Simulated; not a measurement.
# GaAs (F-43m): converging a phonon calculation, part 2 of 4

Wanted: convergence of the phonons of GaAs (F-43m) against cost.

DFT PBE, scalar-relativistic, plane waves, PAW.

So far, highest frequency on the path or at a solved wavevector (cm⁻¹): step 3 (phonons on a q mesh) 269; step 4 (q mesh 2×2×2) 269. The relaxed cell has a = 5.745 Å (conventional setting).

**5. Another q mesh, q mesh 3×3×3**

The q mesh is changed to 3×3×3, to see how far the force constants must reach.

input.yaml

```yaml
crystal:
  lattice:
    - [0.0, 2.8726922801, 2.8726922801]
    - [2.8726922801, 0.0, 2.8726922801]
    - [2.8726922801, 2.8726922801, 0.0]
  atoms:
    - { symbol: Ga, position: [0.0, 0.0, 0.0] }
    - { symbol: As, position: [0.25, 0.25, 0.25] }
kpoints:
  mp_grid: { grid: [12, 12, 12] }
hamiltonian:
  xc: pbe
scf:
  occupations: { method: gaussian, width: 0.02 }
output:
  eigenvalues: true
phonons:
  method: dfpt
  qmesh: [3, 3, 3]
  temperatures: { t_max: 1000, t_step: 50 }
  qpath:
    path:
      - [[0.0, 0.0, 0.0], [-0.5, -0.5, 0.0], [-0.375, -0.375, 0.25]]
      - [[-0.375, 0.0, 0.375], [0.0, 0.0, 0.0], [0.0, 0.0, 0.5], [-0.5, -0.25, 0.25], [-0.5, -0.5, 0.0]]
    npoints: 10
```

Command:

```console
$ dft run input.yaml --threads 4 --pin off --max-ram 7168MiB --backend cpu --events-out ev --progress --plain --runs-dir out
```

Numbers of over 12 decimals in the logs are rounded to 6 here.

The log of the run:

```text
[...]
Crystal: 2 atoms, lattice volume = 47.413 Å³
Basis set: ecut = 420 eV, 941 PW (Γ), exchange–correlation on 60×60×60 points (8 copies of the dense FFT grid, shifted against one another)
Bands: 18, of which v1, the nominal top of the filled ones, is band 14 counted from 1 (13 counted from 0)
Symmetry: 24 space group operations
k-points: 72 of 1728 (time reversal used)
[...]
optical modes at Γ + LO–TO along q̂ = [0.0000, 1.0000, 0.0000]:
      ω (cm⁻¹)  modes    IR ((D/Å)²/amu)
        251.87      2             6.2626
        268.90      1             3.1313
  optical modes at Γ + LO–TO along q̂ = [0.0000, 0.0000, 1.0000]:
      ω (cm⁻¹)  modes    IR ((D/Å)²/amu)
        251.87      2             6.2626
        268.90      1             3.1313
--- Phonons (arbitrary-q DFPT): 4 irreducible q on the 3×3×3 mesh ---
[...]
interpolated dispersion: 63 rows × 6 modes
[...]
[key lines of the parts left out:]
SCF converged after 8 iterations
Free energy (F): -8639.860638 eV
Fermi energy:    7.623329 eV
```

The job ended after 3.3 min (4 threads of Arm Neoverse V1, shared host; peak memory 2.1 GiB; 13 min of CPU time).

Frequencies (cm⁻¹) solved at each irreducible wavevector; negative means imaginary. Frequencies by wavevector, by row:

```
q in reciprocal lattice units  star  mode 1  mode 2  mode 3  mode 4  mode 5  mode 6
                        0 0 0     1       0       0       0   251.9   251.9   251.9
                   0 0 0.3333     8    55.8    55.8   154.7   243.9   243.9   245.2
              0 0.3333 0.3333     6    72.5    72.5   158.7     235     235     251
             0 0.3333 -0.3333    12    75.7   105.3   178.8   201.9   235.1   249.7
```

The mean frequency is 170.4 cm⁻¹, +0.1 cm⁻¹ against the base run.

**6. Another q mesh, q mesh 6×6×6**

The q mesh is changed to 6×6×6, to see how far the force constants must reach.

input.yaml, as its differences from that of step 5:

```diff
@@ -18,3 +18,3 @@
   method: dfpt
-  qmesh: [3, 3, 3]
+  qmesh: [6, 6, 6]
   temperatures: { t_max: 1000, t_step: 50 }
```

The log of the run:

```text
[...]
Crystal: 2 atoms, lattice volume = 47.413 Å³
Basis set: ecut = 420 eV, 941 PW (Γ), exchange–correlation on 60×60×60 points (8 copies of the dense FFT grid, shifted against one another)
Bands: 18, of which v1, the nominal top of the filled ones, is band 14 counted from 1 (13 counted from 0)
Symmetry: 24 space group operations
k-points: 72 of 1728 (time reversal used)
[...]
optical modes at Γ + LO–TO along q̂ = [0.0000, 1.0000, 0.0000]:
      ω (cm⁻¹)  modes    IR ((D/Å)²/amu)
        251.87      2             6.2626
        268.90      1             3.1313
  optical modes at Γ + LO–TO along q̂ = [0.0000, 0.0000, 1.0000]:
      ω (cm⁻¹)  modes    IR ((D/Å)²/amu)
        251.87      2             6.2626
        268.90      1             3.1313
--- Phonons (arbitrary-q DFPT): 16 irreducible q on the 6×6×6 mesh ---
[...]
interpolated dispersion: 63 rows × 6 modes
[...]
[key lines of the parts left out:]
SCF converged after 8 iterations
Free energy (F): -8639.860638 eV
Fermi energy:    7.623329 eV
```

Run time: 19 min. Hardware: 4 threads; peak memory 3.4 GiB.

The mean frequency is 170.3 cm⁻¹, +0.0 cm⁻¹ against the base run.

**7. The series together**

Times are for 4 threads of Arm Neoverse V1, shared host. Results by setting:

```
no.  q mesh    k-mesh  mean frequency (cm⁻¹)  zero-point energy per atom (meV)  lowest frequency on the path (cm⁻¹)     time  memory (GiB)
  1   2×2×2  12×12×12                  171.4                             31.88                                    0     98 s           1.5
  2   3×3×3  12×12×12                  170.4                             31.68                                    0  3.3 min           2.1
  3   6×6×6  12×12×12                  170.3                             31.66                                    0   19 min           3.4
```

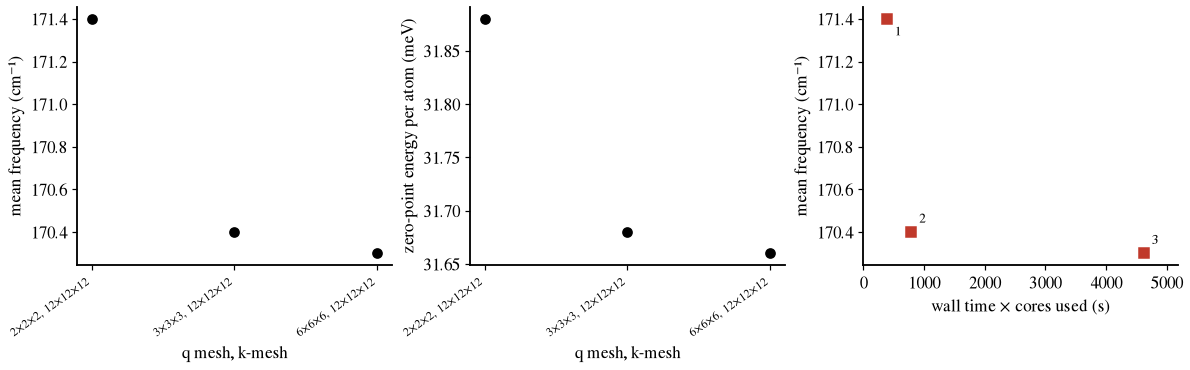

The series as plots; the last panel sets the first result against cost, with the runs numbered as in the table.

The runs together. Table of phonon density of states by wavenumber; read off at these points; values in 1/cm⁻¹/cell:

```
wavenumber (cm⁻¹)  2×2×2, 12×12×12  3×3×3, 12×12×12  6×6×6, 12×12×12
                2           3.0e-5           1.0e-5           1.0e-5
               18          0.00141           6.2e-4           5.3e-4
               32           0.0055          0.00265          0.00223
               48           0.0147          0.00767          0.00671
               62           0.0453           0.0344           0.0322
               82           0.0242           0.0351           0.0446
               98           0.0168           0.0295           0.0298
              112           0.0202          0.00263          0.00301
              128          0.00406          0.00396          0.00463
              142          0.00591          0.00604          0.00727
              158            0.009           0.0098           0.0123
              172           0.0148           0.0182           0.0292
              182           0.0300           0.0288           0.0147
              188           0.0225           0.0162          0.00935
              208           0.0167           0.0234           0.0198
              222           0.0219           0.0186           0.0241
              238           0.0962            0.118            0.123
              242            0.169            0.123           0.0773
              252           0.0219           0.0185           0.0445
              268          0.00439          0.00521          0.00644
```

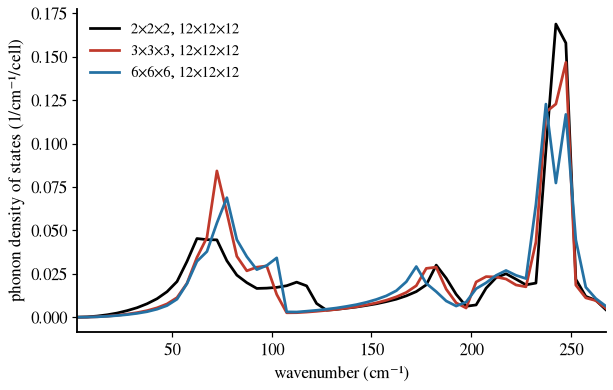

Phonon density of states against wavenumber.

The runs together, line C_V. The C_V by temperature; values in J/mol-atom/K:

```
temperature (K)  2×2×2, 12×12×12  3×3×3, 12×12×12  6×6×6, 12×12×12
              0                0                0                0
             50             7.30             7.35             7.28
            100             15.3             15.4             15.4
            150             19.5             19.6             19.6
            200             21.6             21.7             21.7
            250             22.7             22.7             22.8
            300             23.4             23.4             23.4
            350             23.8             23.8             23.8
            400             24.0             24.0             24.0
            450             24.2             24.2             24.2
            500             24.3             24.4             24.4
            550             24.4             24.5             24.5
            600             24.5             24.5             24.5
            650             24.6             24.6             24.6
            700             24.6             24.6             24.6
            750             24.7             24.7             24.7
            800             24.7             24.7             24.7
            850             24.7             24.7             24.7
            900             24.8             24.8             24.8
            950             24.8             24.8             24.8
           1000             24.8             24.8             24.8
```

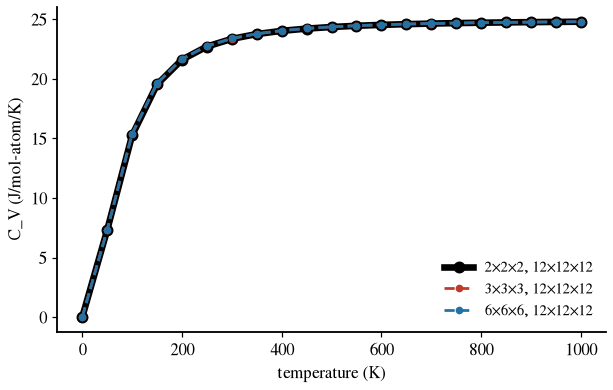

C_V, plotted against temperature.

**8. Another k mesh, k-mesh 4×4×4, q mesh 2×2×2**

The k mesh is changed to 4×4×4 on a small fixed q mesh, to find the coarsest that serves.

input.yaml, as its differences from that of step 6:

```diff
@@ -9,3 +9,3 @@
 kpoints:
-  mp_grid: { grid: [12, 12, 12] }
+  mp_grid: { grid: [4, 4, 4] }
 hamiltonian:
@@ -18,3 +18,3 @@
   method: dfpt
-  qmesh: [6, 6, 6]
+  qmesh: [2, 2, 2]
   temperatures: { t_max: 1000, t_step: 50 }
```

The log of the run:

```text
[...]
Crystal: 2 atoms, lattice volume = 47.413 Å³
Basis set: ecut = 420 eV, 941 PW (Γ), exchange–correlation on 60×60×60 points (8 copies of the dense FFT grid, shifted against one another)
Bands: 18, of which v1, the nominal top of the filled ones, is band 14 counted from 1 (13 counted from 0)
Symmetry: 24 space group operations
k-points: 8 of 64 (time reversal used)
[...]
SCF iter   1: F=—  HF=-8639.685831 eV  |F-HF|=—  |Δ(HF+E_count)|=         —  Δρ=1.71e-3  dr2=5.98e-4  ethr=1.77e-3  ⟨swp⟩=5.9  Hψ=669  notcnv=0
[...]
SCF iter   9: F=-8639.685326 eV  HF=-8639.685326 eV  |F-HF|=7.28e-12  |Δ(HF+E_count)|=  1.27e-11  Δρ=1.37e-7  dr2=4.41e-12  ethr=1.00e-12  ⟨swp⟩=4.9  Hψ=567  notcnv=0
SCF 1 converged in 9 iterations: F = -8639.685326 eV  dr2 = 4.41e-12
[...]
SCF iter   5: F=-8639.685326 eV  HF=-8639.685326 eV  |F-HF|=1.82e-12  |Δ(HF+E_count)|=  9.09e-12  Δρ=1.04e-7  dr2=2.49e-12  ethr=1.00e-12  ⟨swp⟩=3.0  Hψ=347  notcnv=0
SCF 2 converged in 5 iterations: F = -8639.685326 eV  dr2 = 2.49e-12
k-points: 18 of 64 (irreducible under 4 space group operations, time reversal used)
[...]
SCF iter   3: F=-8639.685326 eV  HF=-8639.685326 eV  |F-HF|=5.64e-11  |Δ(HF+E_count)|=  1.33e-10  Δρ=4.52e-7  dr2=4.74e-11  ethr=1.00e-12  ⟨swp⟩=3.6  Hψ=1187  notcnv=0
SCF 3 converged in 3 iterations: F = -8639.685326 eV  dr2 = 4.74e-11
[...]
Bands: 15, of which v1, the nominal top of the filled ones, is band 14 counted from 1 (13 counted from 0)
k-points: 110
[...]
Eigensolver: Dense (110 Hₖ)
SCF iter   1: F=—  HF=-8639.857050 eV  |F-HF|=—  |Δ(HF+E_count)|=         —  Δρ=2.69e-3  dr2=4.95e-3  ethr=1.00e-1
[...]
SCF iter   6: F=-8639.856008 eV  HF=-8639.856008 eV  |F-HF|=4.21e-8  |Δ(HF+E_count)|=   2.77e-7  Δρ=9.29e-6  dr2=2.43e-8  ethr=9.55e-10
SCF 1 converged in 6 iterations: F = -8639.856008 eV  dr2 = 2.43e-8
[...]
SCF converged after 9 iterations
Free energy (F): -8639.685326 eV
[...]
Internal energy: -8639.685326 eV  (E = F + TS)
E sigma→0 (E₀):  -8639.685326 eV
Fermi energy:    7.666226 eV
[...]
--- Band table (eV; the first three rows and the last of 8) ---
  k-point 0: bands = [... 10 lower, -4.8023, 7.5915, 7.5915, 7.5915, 7.7381, 11.2806, 11.2806, 11.2806]
  k-point 1: bands = [... 10 lower, -4.1582, 3.5298, 6.9548, 6.9548, 8.8679, 12.1124, 12.1124, 13.3112]
  k-point 2: bands = [... 10 lower, -3.1778, 1.1892, 6.5150, 6.5150, 8.4430, 12.1858, 12.1858, 15.2825]
  k-point 7: bands = [... 10 lower, -2.4480, 1.1361, 4.2695, 4.4566, 11.9747, 12.2766, 12.8203, 13.5997]
[...]
ASR residual: 2.773e-5 → 0.000e0 eV/Å²; symmetrization residual: 4.470e-6 eV/Å²
  ASR residual per site (eV/Å²): 1.61e-5 2.77e-5
  Γ frequencies (cm⁻¹): 0.00 0.00 0.00 254.23 254.23 254.23
[...]
ε∞ (high-frequency dielectric tensor):
       15.873784    -0.000000     0.000000
       -0.000000    15.873784     0.000000
        0.000000     0.000000    15.873784
[...]
Born effective charges Z* (e; rows j = field, columns β = displacement):
    site 0:
         2.21422    0.00000   -0.00000
        -0.00000    2.21422    0.00000
         0.00000   -0.00000    2.21422
    site 1:
        -2.21422   -0.00000    0.00000
         0.00000   -2.21422   -0.00000
        -0.00000    0.00000   -2.21422
  Z* charge neutrality: 7.009e-4 e pre-enforcement
[...]
optical modes at Γ without the LO–TO term, one row a degenerate level:
      ω (cm⁻¹)  modes    IR ((D/Å)²/amu)
        254.23      3             9.3960
  optical modes at Γ + LO–TO along q̂ = [1.0000, 0.0000, 0.0000]:
      ω (cm⁻¹)  modes    IR ((D/Å)²/amu)
        254.23      2             6.2640
        271.12      1             3.1320
  optical modes at Γ + LO–TO along q̂ = [0.0000, 1.0000, 0.0000]:
      ω (cm⁻¹)  modes    IR ((D/Å)²/amu)
        254.23      2             6.2640
        271.12      1             3.1320
  optical modes at Γ + LO–TO along q̂ = [0.0000, 0.0000, 1.0000]:
      ω (cm⁻¹)  modes    IR ((D/Å)²/amu)
        254.23      2             6.2640
        271.12      1             3.1320
--- Phonons (arbitrary-q DFPT): 3 irreducible q on the 2×2×2 mesh ---
[...]
interpolated dispersion: 63 rows × 6 modes
[...]
```

Wall time 19 s (4 threads); peak memory 0.67 GiB; 70 s of CPU time.

The run finished; it serves as a test, and its numbers are not taken as the result.

**9. Another k mesh, k-mesh 6×6×6, q mesh 2×2×2**

The k mesh is changed to 6×6×6 on a small fixed q mesh, to find the coarsest that serves.

input.yaml, as its differences from that of step 8:

```diff
@@ -9,3 +9,3 @@
 kpoints:
-  mp_grid: { grid: [4, 4, 4] }
+  mp_grid: { grid: [6, 6, 6] }
 hamiltonian:
```

The log of the run:

```text
[...]
Crystal: 2 atoms, lattice volume = 47.413 Å³
Basis set: ecut = 420 eV, 941 PW (Γ), exchange–correlation on 60×60×60 points (8 copies of the dense FFT grid, shifted against one another)
Bands: 18, of which v1, the nominal top of the filled ones, is band 14 counted from 1 (13 counted from 0)
Symmetry: 24 space group operations
k-points: 16 of 216 (time reversal used)
[...]
SCF iter   1: F=—  HF=-8639.836064 eV  |F-HF|=—  |Δ(HF+E_count)|=         —  Δρ=1.54e-3  dr2=1.76e-3  ethr=1.77e-3  ⟨swp⟩=5.9  Hψ=1315  notcnv=0
[...]
SCF iter   8: F=-8639.835370 eV  HF=-8639.835370 eV  |F-HF|=1.82e-11  |Δ(HF+E_count)|=  2.51e-10  Δρ=2.12e-7  dr2=9.36e-12  ethr=1.00e-12  ⟨swp⟩=4.0  Hψ=1513  notcnv=0
SCF 1 converged in 8 iterations: F = -8639.835370 eV  dr2 = 9.36e-12
[...]
SCF iter   5: F=-8639.835370 eV  HF=-8639.835370 eV  |F-HF|=1.82e-12  |Δ(HF+E_count)|=  5.46e-12  Δρ=4.26e-8  dr2=4.83e-13  ethr=1.00e-12  ⟨swp⟩=3.0  Hψ=754  notcnv=0
SCF 2 converged in 5 iterations: F = -8639.835370 eV  dr2 = 4.83e-13
k-points: 46 of 216 (irreducible under 4 space group operations, time reversal used)
[...]
SCF iter   3: F=-8639.835370 eV  HF=-8639.835370 eV  |F-HF|=4.73e-11  |Δ(HF+E_count)|=  1.20e-10  Δρ=3.87e-7  dr2=3.46e-11  ethr=1.00e-12  ⟨swp⟩=3.7  Hψ=2979  notcnv=0
SCF 3 converged in 3 iterations: F = -8639.835370 eV  dr2 = 3.46e-11
[...]
Bands: 15, of which v1, the nominal top of the filled ones, is band 14 counted from 1 (13 counted from 0)
k-points: 110
[...]
Eigensolver: Dense (110 Hₖ)
SCF iter   1: F=—  HF=-8639.856693 eV  |F-HF|=—  |Δ(HF+E_count)|=         —  Δρ=6.01e-4  dr2=2.47e-4  ethr=1.00e-1
[...]
SCF iter   5: F=-8639.856634 eV  HF=-8639.856634 eV  |F-HF|=2.84e-9  |Δ(HF+E_count)|=   4.97e-8  Δρ=5.83e-6  dr2=9.60e-9  ethr=9.23e-10
SCF 1 converged in 5 iterations: F = -8639.856634 eV  dr2 = 9.60e-9
[...]
SCF converged after 8 iterations
Free energy (F): -8639.835370 eV
[...]
Internal energy: -8639.835370 eV  (E = F + TS)
E sigma→0 (E₀):  -8639.835370 eV
Fermi energy:    7.631601 eV
[...]
--- Band table (eV; the first three rows and the last of 16) ---
  k-point 0: bands = [... 10 lower, -4.8405, 7.5516, 7.5516, 7.5516, 7.7089, 11.2698, 11.2698, 11.2698]
  k-point 1: bands = [... 10 lower, -4.5425, 4.8485, 7.1984, 7.1984, 8.9861, 11.7861, 11.7861, 12.0880]
  k-point 2: bands = [... 10 lower, -3.7782, 2.3375, 6.6846, 6.6846, 8.6278, 12.2110, 12.2110, 14.5583]
  k-point 15: bands = [... 10 lower, -2.5093, 1.0755, 4.4174, 4.5607, 10.8272, 10.9143, 14.4717, 14.7920]
[...]
ASR residual: 8.048e-5 → 0.000e0 eV/Å²; symmetrization residual: 1.914e-5 eV/Å²
  ASR residual per site (eV/Å²): 7.60e-6 8.05e-5
  Γ frequencies (cm⁻¹): 0.00 0.00 0.00 252.50 252.50 252.50
[...]
ε∞ (high-frequency dielectric tensor):
       15.876176    -0.000000     0.000000
       -0.000000    15.876176     0.000000
        0.000000     0.000000    15.876176
[...]
Born effective charges Z* (e; rows j = field, columns β = displacement):
    site 0:
         2.21441    0.00000   -0.00000
        -0.00000    2.21441   -0.00000
         0.00000   -0.00000    2.21441
    site 1:
        -2.21441   -0.00000    0.00000
         0.00000   -2.21441    0.00000
        -0.00000    0.00000   -2.21441
  Z* charge neutrality: 9.166e-4 e pre-enforcement
[...]
optical modes at Γ without the LO–TO term, one row a degenerate level:
      ω (cm⁻¹)  modes    IR ((D/Å)²/amu)
        252.50      3             9.3977
  optical modes at Γ + LO–TO along q̂ = [1.0000, 0.0000, 0.0000]:
      ω (cm⁻¹)  modes    IR ((D/Å)²/amu)
        252.50      2             6.2651
        269.51      1             3.1326
  optical modes at Γ + LO–TO along q̂ = [0.0000, 1.0000, 0.0000]:
      ω (cm⁻¹)  modes    IR ((D/Å)²/amu)
        252.50      2             6.2651
        269.51      1             3.1326
  optical modes at Γ + LO–TO along q̂ = [0.0000, 0.0000, 1.0000]:
      ω (cm⁻¹)  modes    IR ((D/Å)²/amu)
        252.50      2             6.2651
        269.51      1             3.1326
--- Phonons (arbitrary-q DFPT): 3 irreducible q on the 2×2×2 mesh ---
[...]
interpolated dispersion: 63 rows × 6 modes
[...]
```

Wall time 25 s (4 threads); peak memory 0.67 GiB; 91 s of CPU time.

The run finished; it serves as a test, and its numbers are not taken as the result.

**10. Another k mesh, k-mesh 8×8×8, q mesh 2×2×2**

The k mesh is changed to 8×8×8 on a small fixed q mesh, to find the coarsest that serves.

input.yaml, as its differences from that of step 9:

```diff
@@ -9,3 +9,3 @@
 kpoints:
-  mp_grid: { grid: [6, 6, 6] }
+  mp_grid: { grid: [8, 8, 8] }
 hamiltonian:
```

The log of the run:

```text
[...]
Crystal: 2 atoms, lattice volume = 47.413 Å³
Basis set: ecut = 420 eV, 941 PW (Γ), exchange–correlation on 60×60×60 points (8 copies of the dense FFT grid, shifted against one another)
Bands: 18, of which v1, the nominal top of the filled ones, is band 14 counted from 1 (13 counted from 0)
Symmetry: 24 space group operations
k-points: 29 of 512 (time reversal used)
[...]
optical modes at Γ + LO–TO along q̂ = [0.0000, 1.0000, 0.0000]:
      ω (cm⁻¹)  modes    IR ((D/Å)²/amu)
        252.10      2             6.2651
        269.13      1             3.1325
  optical modes at Γ + LO–TO along q̂ = [0.0000, 0.0000, 1.0000]:
      ω (cm⁻¹)  modes    IR ((D/Å)²/amu)
        252.10      2             6.2651
        269.13      1             3.1325
--- Phonons (arbitrary-q DFPT): 3 irreducible q on the 2×2×2 mesh ---
[...]
interpolated dispersion: 63 rows × 6 modes
[...]
[key lines of the parts left out:]
SCF converged after 9 iterations
Free energy (F): -8639.855611 eV
Fermi energy:    7.625250 eV
```

Elapsed: 36 s, on 4 threads; peak memory 0.76 GiB.

The highest optical mode at the zone centre (no LO-TO term) is 252.1 cm⁻¹, +0.2 cm⁻¹ against the base run.

**11. Another k mesh, q mesh 2×2×2**

The k mesh is changed to 12×12×12 on a small fixed q mesh, to find the coarsest that serves.

input.yaml, as its differences from that of step 10:

```diff
@@ -9,3 +9,3 @@
 kpoints:
-  mp_grid: { grid: [8, 8, 8] }
+  mp_grid: { grid: [12, 12, 12] }
 hamiltonian:
```

The log of the run:

```text
[...]
Crystal: 2 atoms, lattice volume = 47.413 Å³
Basis set: ecut = 420 eV, 941 PW (Γ), exchange–correlation on 60×60×60 points (8 copies of the dense FFT grid, shifted against one another)
Bands: 18, of which v1, the nominal top of the filled ones, is band 14 counted from 1 (13 counted from 0)
Symmetry: 24 space group operations
k-points: 72 of 1728 (time reversal used)
[...]
optical modes at Γ + LO–TO along q̂ = [0.0000, 1.0000, 0.0000]:
      ω (cm⁻¹)  modes    IR ((D/Å)²/amu)
        251.87      2             6.2626
        268.90      1             3.1313
  optical modes at Γ + LO–TO along q̂ = [0.0000, 0.0000, 1.0000]:
      ω (cm⁻¹)  modes    IR ((D/Å)²/amu)
        251.87      2             6.2626
        268.90      1             3.1313
--- Phonons (arbitrary-q DFPT): 3 irreducible q on the 2×2×2 mesh ---
[...]
interpolated dispersion: 63 rows × 6 modes
[...]
[key lines of the parts left out:]
SCF converged after 8 iterations
Free energy (F): -8639.860638 eV
Fermi energy:    7.623329 eV
```

Run time: 97 s. Hardware: 4 threads; peak memory 1.5 GiB.

Frequencies (cm⁻¹) solved at each irreducible wavevector; negative means imaginary. Frequencies by wavevector, by row:

```
q in reciprocal lattice units  star  mode 1  mode 2  mode 3  mode 4  mode 5  mode 6
                        0 0 0     1       0       0       0   251.9   251.9   251.9
                     0 0 -0.5     4    59.7    59.7   197.3   219.6   243.2   243.2
                  0 -0.5 -0.5     3    74.7    74.7   207.3   223.6   234.2   234.2
```

The highest optical mode at the zone centre (no LO-TO term) is 251.9 cm⁻¹, +0.0 cm⁻¹ against the base run.

(Continued in part 3 of 4.)

[Logs are printed without paths, hosts, clocks, repeated set-up lines and the standing remarks that a program may print on its own settings, such as how far it seeks lower states.]

[Hosts, paths, dates, database ids (printed as entryN), source tags and the programs' standing remarks are cut or masked in the printed files.]
